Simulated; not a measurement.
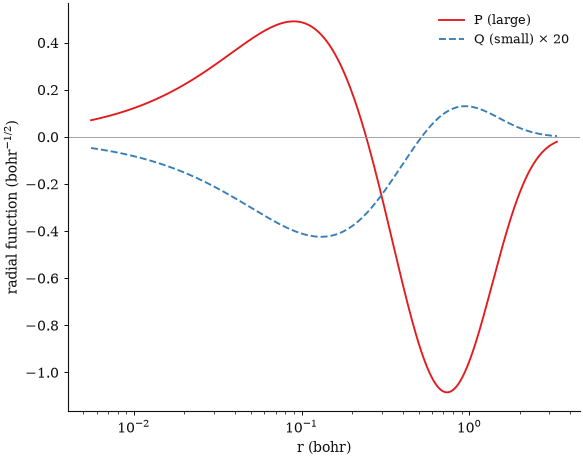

System: the F²⁺ ion, configuration [He] 2s2 2p3 (2p1/2: 2, 2p3/2: 1). Level of theory: Dirac Kohn-Sham, PBE, spin-unpolarised, spherical densities, point nucleus. Computed with the in-house radial solver.

The plot shows the large and small radial components of one occupied spinor.

Which spinor (n, l, j) is it?

Answer. It is 2s1/2. The spinor has κ = −1: the large component has l = 0 and 1 radial node (r = 0.242 bohr), the small one has l = 1. The small component carries 0.013 % of the norm; ⟨r⟩ = 0.918 bohr and the eigenvalue is −68.0 eV. The nodes of P give n − l − 1 and its extent picks the shell; Q has as many nodes as P for κ < 0 and one more for κ > 0.

Cost: the run behind this needed 0.06 s of wall time on one thread (processor not recorded).
